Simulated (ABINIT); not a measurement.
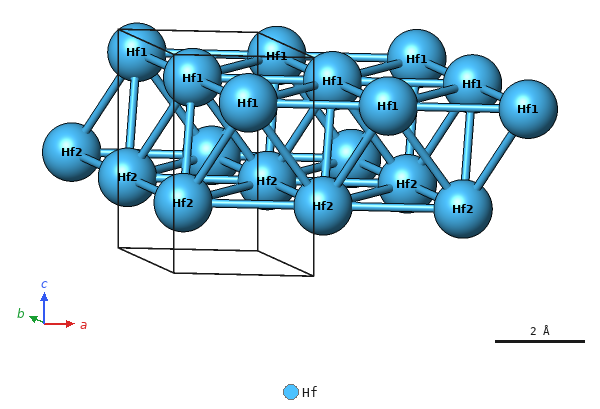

The structure as given in the input (ball-and-stick view of the cell of the calculation, repeated 3 × 3 × 1, seen slightly off an axis; atoms are numbered from 1 in the order of the input). An atom can appear more than once, as a periodic image. Near neighbours in the periodic cell (some may lie outside the picture): Hf has 12 Hf at 3.13 to 3.20 Å.

## Hf: positron calculation (part 1 of 2)

The run: positron calculation of Hf (P6₃/mmc, 2 atoms in the cell). Method and program: Kohn-Sham DFT of a periodic cell, PBEsol, JTH PAW PBE v2.0, no spin polarisation (ABINIT 10.8.3).

The structure derives from an entry of the Crystallography Open Database.

Input
```
# Datasets
ndtset 2

# Pseudopotentials
pp_dirpath "./"
pseudos "Hf.GGA_PBE-JTH.xml"

# Structure
acell 6.0408875026 6.0408875026 9.5578567931
rprim
     1.0000000000     0.0000000000     0.0000000000
    -0.5000000000     0.8660254038     0.0000000000
     0.0000000000     0.0000000000     1.0000000000
ntypat 1
znucl 72
natom 2
typat 1 1
xred
            2/3            1/3            3/4
            1/3            2/3            1/4

# Plane-wave basis
ecut 14.0
pawecutdg 28.0

# Exchange and correlation
ixc -116133

# SCF cycle
nstep 80

# Output
iomode 3
prteig 0
prtebands 0
prtwf 0

# Dataset 1: electrons
kptopt1 1
ngkpt1 7 7 4
nshiftk1 1
shiftk1 0.0 0.0 0.0
nband1 16
occopt1 3
tsmear1 0.1 eV
tolvrs1 1.0e-10
prtden1 1

# Dataset 2: positron in the electrons' density
positron2 1
ixcpositron2 1
getden2 1
kptopt2 0
nkpt2 1
kpt2 0.0 0.0 0.0
nband2 1
occopt2 2
occ2 1.0
posocc2 1.0
toldfe2 1.0e-7
nline2 10
nnsclo2 2
optforces2 0
optstress2 0
prtden2 0
```

Hardware: 1 thread of Intel Xeon (Granite Rapids), 32 GiB of memory available, shared host.

Launched with:
```bash
abinit run.abi > log 2>&1
```

Output
```
.Version 10.8.3 of ABINIT
 DATASET    1 : space group P6_3/m m c (#194); Bravais hP (primitive hexag.)
================================================================================
 Values of the parameters that define the memory need for DATASET  1.
     intxc =       0    ionmov =       0      iscf =      17    lmnmax =      18
     lnmax =       6     mgfft =      36  mpssoang =       3    mqgrid =    3001
     natom =       2  nloc_mem =       2    nspden =       1   nspinor =       1
    nsppol =       1      nsym =      24    n1xccc =       1    ntypat =       1
    occopt =       3   xclevel =       2
       mpw =         774          nfft =       20736          nkpt =          24
 PAW method is used; the additional fine FFT grid is defined by:
   mgfftf=        48    nfftf =     43200
================================================================================
================================================================================

 DATASET    2 : space group P6_3/m m c (#194); Bravais hP (primitive hexag.)
================================================================================
 Values of the parameters that define the memory need for DATASET  2.
     intxc =       0    ionmov =       0      iscf =      17    lmnmax =      18
     lnmax =       6     mgfft =      36  mpssoang =       3    mqgrid =    3001
     natom =       2  nloc_mem =       2    nspden =       1   nspinor =       1
    nsppol =       1      nsym =      24    n1xccc =       1    ntypat =       1
    occopt =       2   xclevel =       2
       mpw =         375          nfft =       20736          nkpt =           1
 PAW method is used; the additional fine FFT grid is defined by:
   mgfftf=        48    nfftf =     43200
================================================================================
================================================================================

--------------------------------------------------------------------------------
------------- Echo of variables that govern the present computation ------------
--------------------------------------------------------------------------------
 -outvars: echo values of preprocessed input variables --------
            acell      6.0408875026E+00  6.0408875026E+00  9.5578567931E+00 Bohr
              amu      1.78490000E+02
             ecut      1.40000000E+01 Hartree
           getden1          0
           getden2          1
              ixc     -116133
           jdtset        1    2
           kptopt1          1
           kptopt2          0
         kptrlatt        7    0    0      0    7    0      0    0    4
          kptrlen1     3.82314272E+01
          kptrlen2     3.00000000E+01
            natom           2
            nband1         16
            nband2          1
           ndtset           2
            ngfft          24      24      36
          ngfftdg          30      30      48
             nkpt1         24
             nkpt2          1
            nline1          4
            nline2         10
           nnsclo1          0
           nnsclo2          2
            nstep          80
             nsym          24
           ntypat           1
           occopt1          3
           occopt2          2
        optforces1          2
        optforces2          0
        optstress1          1
        optstress2          0
        pawecutdg      2.80000000E+01 Hartree
         positron1          0
         positron2          1
           prtden1          1
           prtden2          0
        prtebands           0
           prteig           0
            prtwf           0
            rprim      1.0000000000E+00  0.0000000000E+00  0.0000000000E+00
                      -5.0000000000E-01  8.6602540380E-01  0.0000000000E+00
                       0.0000000000E+00  0.0000000000E+00  1.0000000000E+00
           shiftk1     0.00000000E+00  0.00000000E+00  0.00000000E+00
           shiftk2     5.00000000E-01  5.00000000E-01  5.00000000E-01
          spgroup         194
           toldfe1     0.00000000E+00 Hartree
           toldfe2     1.00000000E-07 Hartree
           tolvrs1     1.00000000E-10
           tolvrs2     0.00000000E+00
           tsmear1     3.67493222E-03 Hartree
           tsmear2     1.00000000E-02 Hartree
            typat      1  1
           useylm           1
           xangst      1.5983499989E+00  9.2280780215E-01  3.7933499974E+00
                      -3.8366261520E-17  1.8456156043E+00  1.2644499991E+00
            xcart      3.0204437513E+00  1.7438540129E+00  7.1683925948E+00
                      -7.2501726748E-17  3.4877080258E+00  2.3894641983E+00
             xred      6.6666666667E-01  3.3333333333E-01  7.5000000000E-01
                       3.3333333333E-01  6.6666666667E-01  2.5000000000E-01
            znucl       72.00000

================================================================================

 chkinp: Checking input parameters for consistency, jdtset=   1.

 chkinp: Checking input parameters for consistency, jdtset=   2.

================================================================================
== DATASET  1 ==================================================================

--- !DatasetInfo
iteration_state: {dtset: 1, }
dimensions: {natom: 2, nkpt: 24, mband: 16, nsppol: 1, nspinor: 1, nspden: 1, mpw: 774, }
cutoff_energies: {ecut:  14.0, pawecutdg:  28.0, }
electrons: {nelect:   2.40000000E+01, charge:   0.00000000E+00, occopt:   3.00000000E+00, tsmear:   3.67493222E-03, }
meta: {optdriver: 0, ionmov: 0, optcell: 0, iscf: 17, paral_kgb: 0, }
...

 Real(R)+Recip(G) space primitive vectors, cartesian coordinates (Bohr,Bohr^-1):
 R(1)=  6.0408875  0.0000000  0.0000000  G(1)=  0.1655386  0.0955737  0.0000000
 R(2)= -3.0204438  5.2315620  0.0000000  G(2)=  0.0000000  0.1911475  0.0000000
 R(3)=  0.0000000  0.0000000  9.5578568  G(3)=  0.0000000  0.0000000  0.1046260
 Unit cell volume ucvol=  3.0205960E+02 bohr^3
 Angles (23,13,12)=  9.00000000E+01  9.00000000E+01  1.20000000E+02 degrees

 Coarse grid specifications (used for wave-functions):

 getcut: wavevector=  0.0000  0.0000  0.0000  ngfft=  24  24  36
         ecut(hartree)=     14.000   => boxcut(ratio)=   2.23621

 getcut : COMMENT -
  Note that boxcut > 2.2 ; recall that boxcut=Gcut(box)/Gcut(sphere) = 2
  is sufficient for exact treatment of convolution.
  Such a large boxcut is a waste : you could raise ecut
  e.g. ecut=   17.502244 Hartrees makes boxcut=2

 Fine grid specifications (used for densities):

 getcut: wavevector=  0.0000  0.0000  0.0000  ngfft=  30  30  48
         ecut(hartree)=     28.000   => boxcut(ratio)=   2.08640

--- Pseudopotential description ------------------------------------------------
- pspini: atom type   1  psp file is ./Hf.GGA_PBE-JTH.xml
 Pseudopotential format is: paw10
 basis_size (lnmax)=  6 (lmn_size= 18), orbitals=   0   0   1   1   2   2
 Spheres core radius: rc_sph= 2.41119446
 Shapefunction is SIN type: shapef(r)=[sin(pi*r/rshp)/(pi*r/rshp)]**2
 Radius for shape functions =  2.41119446
 Compensation charge density is not taken into account in XC energy/potential

   4.45577668E+03                                ecore*ucvol(ha*bohr**3)
--------------------------------------------------------------------------------

================================================================================

--- !BeginCycle
iteration_state: {dtset: 1, }
solver: {iscf: 17, nstep: 80, nline: 4, wfoptalg: 10, }
tolerances: {tolvrs: 1.00E-10, }
...

     iter   Etot(hartree)      deltaE(h)  residm     nres2
 ETOT  1  -99.299867951542    -9.930E+01 1.393E+00 5.108E-01
 ETOT  2  -100.17489771135    -8.750E-01 3.400E-02 3.613E-01
 ETOT  3  -100.17219073065     2.707E-03 8.485E-03 4.258E-02
 ETOT  4  -100.17206407671     1.267E-04 5.338E-03 3.286E-04
 ETOT  5  -100.17207889130    -1.481E-05 4.378E-03 2.474E-05
 ETOT  6  -100.17207930338    -4.121E-07 4.165E-03 1.622E-05
 ETOT  7  -100.17207915923     1.442E-07 1.940E-03 1.547E-07
 ETOT  8  -100.17207917043    -1.120E-08 1.389E-03 3.707E-08
 ETOT  9  -100.17207917016     2.665E-10 8.674E-04 6.823E-10
 ETOT 10  -100.17207917017    -6.153E-12 1.083E-03 7.769E-11

 At SCF step   10       nres2   =  7.77E-11 < tolvrs=  1.00E-10 =>converged.

 Cartesian components of stress tensor (hartree/bohr^3)
  sigma(1 1)=  1.88741856E-04  sigma(3 2)=  0.00000000E+00
  sigma(2 2)=  1.88741854E-04  sigma(3 1)=  0.00000000E+00
  sigma(3 3)=  1.68838733E-04  sigma(2 1)=  0.00000000E+00

--- !ResultsGS
iteration_state: {dtset: 1, }
comment   : Summary of ground state results
lattice_vectors:
- [  6.0408875,   0.0000000,   0.0000000, ]
- [ -3.0204438,   5.2315620,   0.0000000, ]
- [  0.0000000,   0.0000000,   9.5578568, ]
lattice_lengths: [   6.04089,    6.04089,    9.55786, ]
lattice_angles: [ 90.000,  90.000, 120.000, ] # degrees, (23, 13, 12)
lattice_volume:   3.0205960E+02
convergence: {deltae: -6.153E-12, res2:  7.769E-11, residm:  1.083E-03, diffor: null, }
etotal    :  -1.00172079E+02
entropy   :   0.00000000E+00
fermie    :  -6.49770535E-02
cartesian_stress_tensor: # hartree/bohr^3
- [  1.88741856E-04,   0.00000000E+00,   0.00000000E+00, ]
- [  0.00000000E+00,   1.88741854E-04,   0.00000000E+00, ]
- [  0.00000000E+00,   0.00000000E+00,   1.68838733E-04, ]
pressure_GPa:  -5.3578E+00
xred      :
- [  6.6667E-01,   3.3333E-01,   7.5000E-01, Hf]
- [  3.3333E-01,   6.6667E-01,   2.5000E-01, Hf]
cartesian_forces: # hartree/bohr
- [ -4.45736694E-29,   7.72038600E-29,  -0.00000000E+00, ]
- [  4.45736694E-29,  -7.72038600E-29,  -0.00000000E+00, ]
force_length_stats: {min:   8.91473388E-29, max:   8.91473388E-29, mean:   8.91473388E-29, }
...

 Integrated electronic density in atomic spheres:
 ------------------------------------------------
 Atom  Sphere_radius  Integrated_density
    1        2.41119          9.48331908
    2        2.41119          9.48331908

================================================================================

 ----iterations are completed or convergence reached----

 Mean square residual over all n,k,spin=   67.714E-07; max=  10.826E-04
 reduced coordinates (array xred) for    2 atoms
       0.666666666667      0.333333333333      0.750000000000
       0.333333333333      0.666666666667      0.250000000000
 rms dE/dt=  1.9040E-27; max dE/dt=  0.0000E+00; dE/dt below (all hartree)
    1       0.000000000000     -0.000000000000      0.000000000000
    2      -0.000000000000     -0.000000000000      0.000000000000

 cartesian coordinates (angstrom) at end:
    1      1.59834999891799     0.92280780215112     3.79334999741376
    2     -0.00000000000000     1.84561560430224     1.26444999913792

 cartesian forces (hartree/bohr) at end:
    1     -0.00000000000000     0.00000000000000    -0.00000000000000
    2      0.00000000000000    -0.00000000000000    -0.00000000000000
 frms,max,avg= 5.1469240E-29 7.7203860E-29   0.000E+00  0.000E+00  0.000E+00 h/b
```
